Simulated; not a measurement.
**Run report: Si, single-point calculation**

System: Si (slab, 15 atoms in the cell).
Method: DFT PBE, scalar-relativistic, plane waves, PAW, no spin polarisation.

The structure derives from an entry of the Crystallography Open Database. It belongs to a series of runs on one base structure; here: Si vacancy. Figures and captions count atoms from 1; the log counts them from 0 in places.

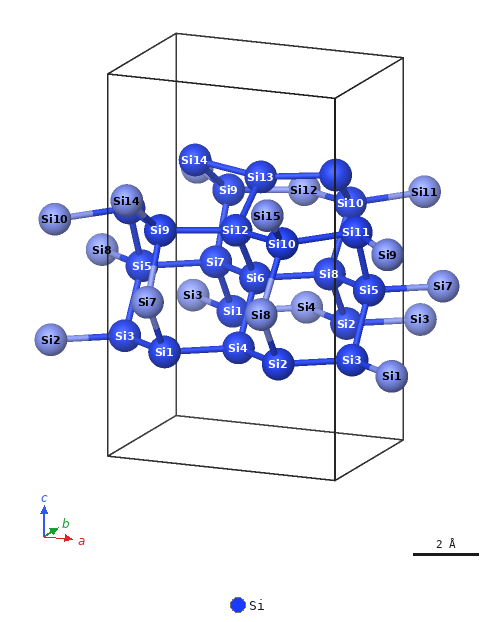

The structure (ball-and-stick view of the cell of the calculation, with the vacuum cut short, seen slightly off an axis; neighbours outside the cell are drawn fainter; atoms are numbered from 1 in the order of the input).

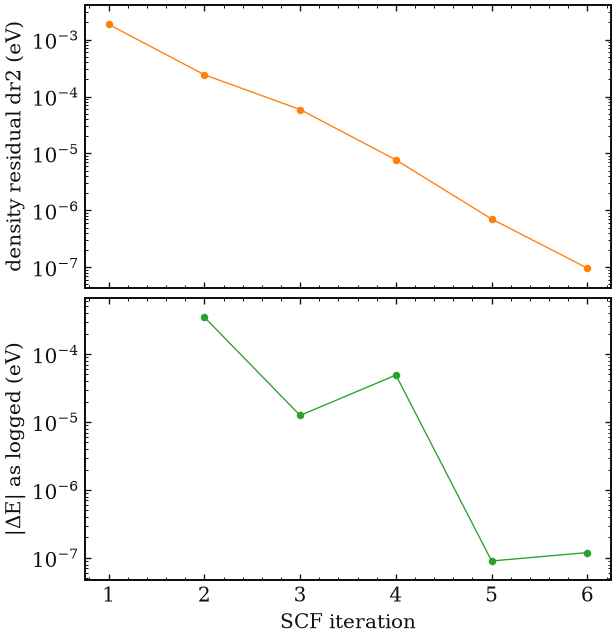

Convergence of the self-consistent field: density residual dr2 and size of the energy change against the SCF iteration. The residual falls at every step.

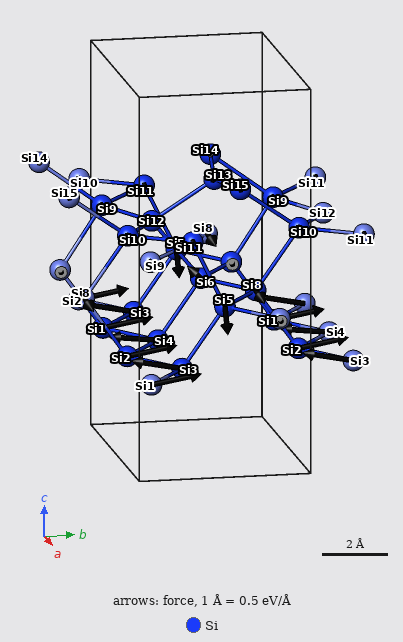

Forces on the atoms as black arrows (ball-and-stick view of the cell of the calculation, with the vacuum cut short, seen slightly off an axis; neighbours outside the cell are drawn fainter; atoms are numbered from 1 in the order of the input); the smallest are left out. The largest act on Si3 (0.83 eV/Å); Si1, Si2 (0.81 eV/Å); Si4 (0.79 eV/Å); Si5 (0.47 eV/Å), among others. The geometry is not a stationary point of this energy.

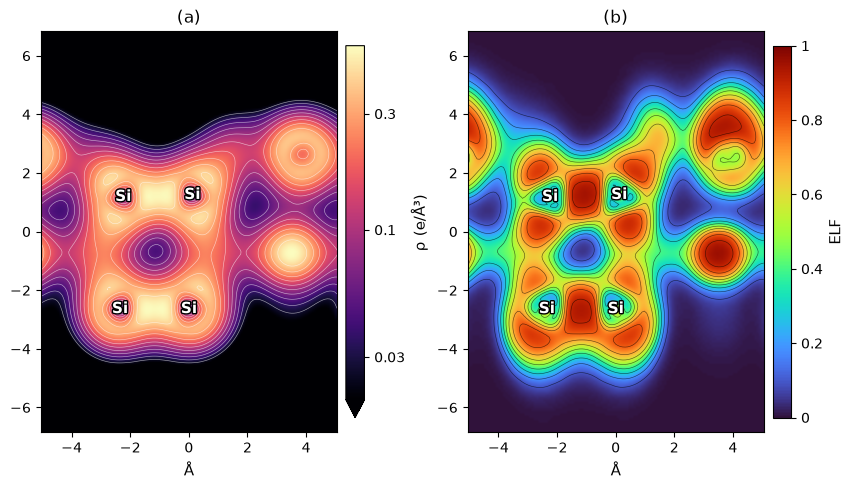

(a) valence charge density (pseudo); (b) ELF on the (110) plane of the calculation cell, a cut from vacuum to vacuum. Atoms in the plane: Si. Si–Si (2.35 Å): ρ is about 0.55 e/Å³ halfway, a local maximum along the line; the ELF peaks at about 0.95 between the atoms (a shared electron pair). The density dies away to nearly zero in the vacuum. The fields are those of the smooth PAW valence density.

The input and output of the run follow.

Input file:
```yaml
crystal:
  lattice:
    - [7.680509, 0.0, 0.0]
    - [0.0, 5.43094, 0.0]
    - [0.0, 0.0, 23.7603818893]
  atoms:
    - { symbol: Si, position: [0.25, 0.0, 0.3787817907] }
    - { symbol: Si, position: [0.75, 0.0, 0.3787817907] }
    - { symbol: Si, position: [0.0, 0.25, 0.3787817907] }
    - { symbol: Si, position: [0.5, 0.25, 0.3787817907] }
    - { symbol: Si, position: [0.0, 0.5, 0.4595939302] }
    - { symbol: Si, position: [0.5, 0.5, 0.4595939302] }
    - { symbol: Si, position: [0.25, 0.75, 0.4595939302] }
    - { symbol: Si, position: [0.75, 0.75, 0.4595939302] }
    - { symbol: Si, position: [0.2320366023, -0.0013975451, 0.5425718994] }
    - { symbol: Si, position: [0.7679633977, -0.0013975451, 0.5425718994] }
    - { symbol: Si, position: [0.0, 0.3113035799, 0.5482351544] }
    - { symbol: Si, position: [0.5, 0.2147813957, 0.5397509359] }
    - { symbol: Si, position: [0.5, 0.5782788863, 0.5920602696] }
    - { symbol: Si, position: [0.1907696113, 0.6438918534, 0.6011988317] }
    - { symbol: Si, position: [0.8092303887, 0.6438918534, 0.6011988317] }
basis:
  ecutwfc: 420.0
  fft_grid_basis: typed
kpoints:
  mp_grid: { grid: [8, 11, 1] }
hamiltonian:
  xc: pbe
  pseudopotentials: { kind: paw }
scf:
  occupations: { method: gaussian, width: 0.1 }
output:
  forces: true
  eigenvalues: true
  band_densities:
    - { e_range: [-2.0, -1.0] }
    - { e_range: [-1.0, -0.5] }
    - { e_range: [-0.5, -0.25] }
    - { e_range: [-0.25, 0.0] }
    - { e_range: [0.0, 0.25] }
    - { e_range: [0.25, 0.5] }
    - { e_range: [0.5, 1.0] }
    - { e_range: [1.0, 1.5] }
  band_residual_tolerance: 1.0e-05
  write_potential: true
  elf: true
  write_density: true
  volumetric_format: npy
efield:
  axis: 3
  dipole_correction: true
  ramp_width: 0.04
checkpoint:
  read: start.run
  write: ck
  compress: false
  write_wavefunctions: false
  write_every: 100000
```

Launched with:
```bash
dft run input.yaml --threads 2 --pin off --max-ram 4423MiB --backend cpu --events-out ev --progress --plain --runs-dir out
```

Log:
```
Engine: dft, x86_64-unknown-linux-gnu
Pseudopotentials: kind: paw
Pseudopotential: Si, paw, valence charge 4, recommended cutoff 420 eV (normal), Si.paw
Functional definition: PBE
  parameter kappa = 0.804
  parameter beta = 0.06672455060314922
  exchange = pbe_x(kappa = kappa, mu = beta*pi^2/3)
  correlation = pbe_c(beta = beta)
Crystal: 15 atoms, lattice volume = 991.102 Å³
Basis set: ecut = 420 eV, 19377 PW (Γ), exchange–correlation on 108×80×320 points (8 copies of the dense FFT grid, shifted against one another)
Bands: 45, of which v1, the nominal top of the filled ones, is band 30 counted from 1 (29 counted from 0)
Symmetry: 2 space group operations
Space group: Pm (ITA 6), of the structure as read, at distance tolerance 1.0e-4 Å
k-points: 30 of 88 (time reversal used)
Non-local potential: Si, projectors of the file, l = 0: 2, l = 1: 2, l = 2: 2
PAW form: soft (Blöchl's): semilocal exchange-correlation on the pseudo side does not see the compensation charge
PAW one-centre angular grid: Si, 110 points (default); XC on 64 Gauss nodes
Initial density: read from a saved state, or passed on in memory by an earlier SCF of this step, an earlier step, the calling program or the single point that the run made first
Stability of the state it starts from, as read at its close in the unpolarized treatment: not read negative (Ritz values of 1 − χ₀K, real part plus size of imaginary part, from 1.1 to 1.2, by its mixing steps under the symmetry group of the SCF that read it)
Initial wavefunctions: pseudopotential atomic-orbital guess
Functional: x = pbe(κ = 0.804, μ = 0.2195149727645171), c = pbe(β = 0.06672455060314922)
iter 1 solved again at ethr=5.07e-6 eV; its pass at ethr=3.10e-3 eV (dr2=3.04e-3 eV) is discarded
SCF iter   1: F=—  HF=-9528.428168 eV  |F-HF|=—  |Δ(HF+E_count)|=         —  Δρ=2.70e-4  dr2=1.85e-3  ethr=5.07e-6  p=0.051 e·Å  D=9.32e-3 V/Å  ΔV_dip=-0.22 eV  dr2_dipole=1.33e-6  V_vac-E_F(+/−)=4.54/4.76 eV  ⟨swp⟩=3.2  Hψ=11471  notcnv=0
efield: sawtooth ramp at fractional position 0.9800 (handed on by an earlier solve), width 0.0400; the density the first Hamiltonian is built on has a dipole p = 0.051 e·Å; the dipole correction subtracts the counter field D = 9.32e-3 V/Å, which shifts the + side's vacuum level by -0.22 eV against the − side's; the planar-averaged density in the ramp window peaks in size at 2.0e-8 e/Å³
preconditioner: auto → LDOS  [metal: Δε(μ)=0.008 eV  Ē_g=7.011 eV  σ=0.100 eV  W_gap=0.05  n_scr=86 (ndim 8)  ℏωp=9.1 eV  f_vac=0.601  D(μ)=8.17/eV (n_scr^D=28)  β→1.0]
SCF iter   2: F=—  HF=-9528.427820 eV  |F-HF|=—  |Δ(HF+E_count)|=   3.48e-4  Δρ=1.12e-4  dr2=2.41e-4  ethr=3.09e-6  p=0.053 e·Å  D=9.69e-3 V/Å  ΔV_dip=-0.23 eV  dr2_dipole=9.18e-6  V_vac-E_F(+/−)=4.53/4.76 eV  ⟨swp⟩=3.0  Hψ=2312  notcnv=0
SCF iter   3: F=—  HF=-9528.427832 eV  |F-HF|=—  |Δ(HF+E_count)|=   1.25e-5  Δρ=4.28e-5  dr2=5.90e-5  ethr=4.01e-7  p=0.052 e·Å  D=9.53e-3 V/Å  ΔV_dip=-0.23 eV  dr2_dipole=1.39e-7  V_vac-E_F(+/−)=4.54/4.76 eV  ⟨swp⟩=2.0  Hψ=2043  notcnv=0
SCF iter   4: F=—  HF=-9528.427783 eV  |F-HF|=—  |Δ(HF+E_count)|=   4.90e-5  Δρ=1.69e-5  dr2=7.71e-6  ethr=9.83e-8  p=0.053 e·Å  D=9.61e-3 V/Å  ΔV_dip=-0.23 eV  dr2_dipole=2.05e-8  V_vac-E_F(+/−)=4.53/4.76 eV  ⟨swp⟩=2.5  Hψ=2224  notcnv=0
SCF iter   5: F=—  HF=-9528.427783 eV  |F-HF|=—  |Δ(HF+E_count)|=   9.02e-8  Δρ=4.94e-6  dr2=7.05e-7  ethr=1.28e-8  p=0.053 e·Å  D=9.62e-3 V/Å  ΔV_dip=-0.23 eV  dr2_dipole=3.30e-10  V_vac-E_F(+/−)=4.53/4.76 eV  ⟨swp⟩=2.4  Hψ=2133  notcnv=0
SCF iter   6: F=-9528.427783 eV  HF=-9528.427783 eV  |F-HF|=4.78e-9  |Δ(HF+E_count)|=   1.20e-7  Δρ=1.65e-6  dr2=9.66e-8  ethr=1.67e-10  p=0.053 e·Å  D=9.63e-3 V/Å  ΔV_dip=-0.23 eV  dr2_dipole=9.80e-9  V_vac-E_F(+/−)=4.53/4.76 eV  ⟨swp⟩=29.9  Hψ=15095  notcnv=0
SCF 1 converged in 6 iterations: F = -9528.427783 eV  dr2 = 9.66e-8
  greatest PAW one-centre occupation: 0.689 electrons in one spin orbital (limit 2), on the Si atom at site 14 (counted from 0), in its partial waves of l = 0
WARN: The output density's exchange-correlation potential varies sharply where the density is thin. Do not read a vacuum level from v_tot or v_xc, or from such a field of the output density. On a cell that repeats whose density bears no net charge and no dipole along the vacuum's axis use v_es (v_loc + v_h of the components); under efield.dipole_correction with no amplitude use v_es + v_field, which holds any external_charges[].barrier, or the levels of the report's work_function block, which leave it out; under a non-zero efield.amplitude the vacuum is tilted and has no level; on a cell that repeats and bears such a dipole with no correction it is tilted too, and efield.dipole_correction with no amplitude gives each side of its ramp a level where efield: is served; in a cell that repeats whose density bears a net charge (total_charge, or a fill off its count) it is curved and has none; of a slab under crystal.periodic whose density bears no net charge use v_es, which has a level on each side, short of where the two are joined; of another it falls or rises all the way out and has none; of a slab beside external_charges read slab_vacuum_level instead, which it has where they leave it neutral. The grid or the basis barely resolves most such structure, and the values can differ between equally converged runs; as a rule a tighter scf.convergence.dr2_threshold does not remove it. Where the density itself ripples (under the LDA too) a higher basis.ecutwfc lessens it. The files hold the spikes' plane waves up to the density's cutoff. Files: v_tot_of_output_density and the like, and their columns of v_z.tsv (output.write_potential); v_xc_of_output_density and the like, and their columns of v_comp_z.tsv (output.write_potential_components). Measured: with its Gaussian average of σ = 0.25 Å subtracted twice, the exchange-correlation potential is over 0.1 eV at 30 of the grid points where the equally averaged density (valence and model cores) is under 1e-3 e/Å³, and 0.122 eV at the most among them, at an averaged density of 9.9e-4 e/Å³. The input density's (outcome.potential() and, of a run that writes arrays, v_tot and v_xc) is over 0.1 eV, so measured, at 37 points of its own thin density, 0.123 eV at the most. See output.write_potential in the manual, Limitations
SCF converged after 6 iterations
Free energy (F): -9528.427783 eV
Harris-Foulkes:  -9528.427783 eV  (|F-HF|=4.78e-9)
Internal energy: -9528.386784 eV  (E = F + TS)
E sigma→0 (E₀):  -9528.407284 eV
Entropy (-TS):   -0.041000 eV (-2.733 meV/atom)
Fermi energy:    -1.325994 eV
Dipole field:    D = 0.009574 V/Å  (p = 0.052440 e·Å, saw-weighted, corrected)
Work function:   Φ+ = 4.5347 eV   Φ− = 4.7622 eV
Levels:          The Fermi level and band energies are counted from a zero that moves with the ramp; work functions are not
--- Per-component energies (eV) ---
  E_band       = -365.373143
  E_kinetic    = 582.459285
  E_local      = -15854.493278  (includes V_loc(G=0)·N_el)
  E_nonlocal   = 387.848359
  E_hartree    = 7618.569429
  E_xc         = -816.596091
  E_vxc        = -685.472304  (∫ρ·V_xc dr)
  E_paw        = -7687.329920  (= ΣΔE_a)
  E_vpaw       = -33.030003  (= ΣTr[D̂ρ^β])
  E_aug_tail   = 0.000099  (compensation charges beyond the density's cutoff)
  E_efield     = 0.000251  (sawtooth field / dipole correction)
  E_vefield    = 0.163301  (∫n·V_field dr)
  E_ewald      = 6241.155083
  E_smearing   = -0.041000  (= −TS)
  E_closure    = -0.000000  (closes the sum)
  Σ components = -9528.427783   (vs F -9528.427783, Δ=0.00e0)
--- Forces (eV/Å), atoms counted from 1 ---
  atom   1  Si     0.00480833     0.80252525     0.13884517
  atom   2  Si    -0.00480833     0.80252525     0.13884517
  atom   3  Si     0.00000000    -0.81816830     0.16330215
  atom   4  Si     0.00000000    -0.78452061     0.08745585
  atom   5  Si     0.00000000     0.04764023    -0.46827747
  atom   6  Si     0.00000000    -0.21742202     0.20544509
  atom   7  Si    -0.27668085     0.09270956    -0.15618790
  atom   8  Si     0.27668085     0.09270956    -0.15618790
  atom   9  Si     0.02148397    -0.04366063     0.03870119
  atom  10  Si    -0.02148397    -0.04366063     0.03870119
  atom  11  Si     0.00000000     0.03006927     0.05156611
  atom  12  Si     0.00000000     0.03680420     0.03932930
  atom  13  Si     0.00000000    -0.06041799    -0.05095933
  atom  14  Si    -0.04593549     0.03142349    -0.03524580
  atom  15  Si     0.04593549     0.03142349    -0.03524580
  max |Σ_I F_I| component: 8.70e-5 eV/Å
--- Band table (eV; the first three rows and the last of 30) ---
  k-point 0: bands = ["-12.9975", "-11.6044", "-10.9211", "-10.8664", "-9.7977", "-9.5130", "-9.3738", "-8.9750", "-8.6385", "-7.6207", "-7.4238", "-6.9326", "-6.7799", "-6.2782", "-5.2257", "-4.9333", "-4.8305", "-4.3131", "-4.1652", "-4.0501", "-3.9727", "-3.8962", "-3.1800", "-2.9747", "-2.8162", "-2.7039", "-1.9038", "-1.8150", "-1.7568", "-1.6806", "-1.1561", "-0.8484", "-0.6693", "-0.5382", "-0.2792", "0.3979", "0.4706", "0.6184", "0.7691", "1.1984", "1.3202", "1.6188", "1.6852", "1.7200", "1.9003"]
  k-point 1: bands = ["-12.9619", "-11.5745", "-10.8994", "-10.8465", "-9.8713", "-9.4932", "-9.4645", "-9.3147", "-8.1496", "-7.6421", "-7.4562", "-7.0071", "-6.9575", "-6.4474", "-5.1207", "-4.7466", "-4.6231", "-4.4808", "-4.2150", "-4.1305", "-3.8827", "-3.7758", "-3.1781", "-3.0035", "-2.7863", "-2.7156", "-1.8316", "-1.7265", "-1.7081", "-1.6632", "-1.1386", "-0.8556", "-0.7276", "-0.6429", "-0.2957", "0.3634", "0.4767", "0.5194", "0.6763", "1.4797", "1.4904", "1.6496", "1.6909", "1.8785", "1.8927"]
  k-point 2: bands = ["-12.8556", "-11.4858", "-10.8377", "-10.7917", "-10.2032", "-9.8245", "-9.4365", "-9.2853", "-7.7086", "-7.5974", "-7.5340", "-7.3296", "-7.1629", "-6.7082", "-5.1098", "-4.4897", "-4.4430", "-4.3040", "-4.2564", "-4.1649", "-3.8114", "-3.4782", "-3.1761", "-3.1236", "-2.7307", "-2.7158", "-1.8685", "-1.6609", "-1.5391", "-1.4210", "-1.0998", "-0.9431", "-0.8030", "-0.7493", "-0.3123", "0.1331", "0.5604", "0.5640", "0.7034", "1.3212", "1.5638", "1.9020", "1.9787", "2.2069", "2.2471"]
  k-point 29: bands = ["-11.6977", "-11.6447", "-11.1882", "-11.0454", "-10.4348", "-10.3210", "-10.1522", "-9.9376", "-7.0282", "-7.0204", "-6.8988", "-6.8355", "-6.3720", "-6.2161", "-6.1842", "-5.4701", "-4.7464", "-4.7075", "-4.5213", "-4.5083", "-3.6959", "-3.6309", "-3.4064", "-3.3524", "-2.7599", "-2.6110", "-2.4072", "-2.1752", "-1.2512", "-1.2196", "-0.9509", "-0.9353", "-0.4897", "0.1879", "0.3125", "1.3595", "1.3633", "1.5668", "1.8410", "2.0981", "2.1498", "2.2208", "2.3995", "2.5179", "3.0608"]
--- Band densities, each state counted as filled ---
  window                                       electrons  max residual (eV)  cut levels
  e_range: [-2, -1]                             8.545455             3.5e-9           0
  e_range: [-1, -0.5]                           1.727273             3.5e-9           0
  e_range: [-0.5, -0.25]                        2.204545             3.5e-9           0
  e_range: [-0.25, 0]                           2.045455             3.8e-9           0
  e_range: [0, 0.25]                            2.159091             4.7e-6           0
  e_range: [0.25, 0.5]                          2.340909             3.5e-6           0
  e_range: [0.5, 1]                             2.522727             3.5e-6           0
  e_range: [1, 1.5]                             1.886364             3.4e-6           0
```

File band_densities.tsv:
```
# window	n_electrons	max_residual_ev	n_cut_levels
# fermi_ev = -1.325994
# range_zeros_ev = -1.325994
# range_zeros_ev: from where a range's energies are measured, in spin up and in spin down where the run solves two channels
e_range_-2_-1	8.545455	3.505e-9	0
e_range_-1_-0.5	1.727273	3.529e-9	0
e_range_-0.5_-0.25	2.204545	3.520e-9	0
e_range_-0.25_0	2.045455	3.803e-9	0
e_range_0_0.25	2.159091	4.663e-6	0
e_range_0.25_0.5	2.340909	3.500e-6	0
e_range_0.5_1	2.522727	3.502e-6	0
e_range_1_1.5	1.886364	3.429e-6	0
```

Summary:

```json
{"quantity": "outcome", "value": "converged"}
{"quantity": "electrons treated", "value": "60"}
{"quantity": "free energy", "value": "−9528.4278 eV"}
{"quantity": "work function, top face", "value": "4.53 eV"}
{"quantity": "work function, bottom face", "value": "4.76 eV"}
{"quantity": "Fermi energy", "value": "−1.326 eV"}
{"quantity": "gap on the k-point mesh", "value": "none (metallic)"}
{"quantity": "work function (upper face)", "value": "4.53 eV"}
{"quantity": "largest force (length of the vector)", "value": "0.834 eV/Å"}
{"quantity": "hardware", "value": "2 threads of Intel Xeon @ 2.50GHz (Skylake/Cascade Lake), 64 GiB of memory available, shared host"}
{"quantity": "wall time", "value": "2 min (CPU time 3.8 min)"}
{"quantity": "peak memory", "value": "1.7 GiB"}
```

The program warns: the exchange-correlation potential is rough where the density is thin.
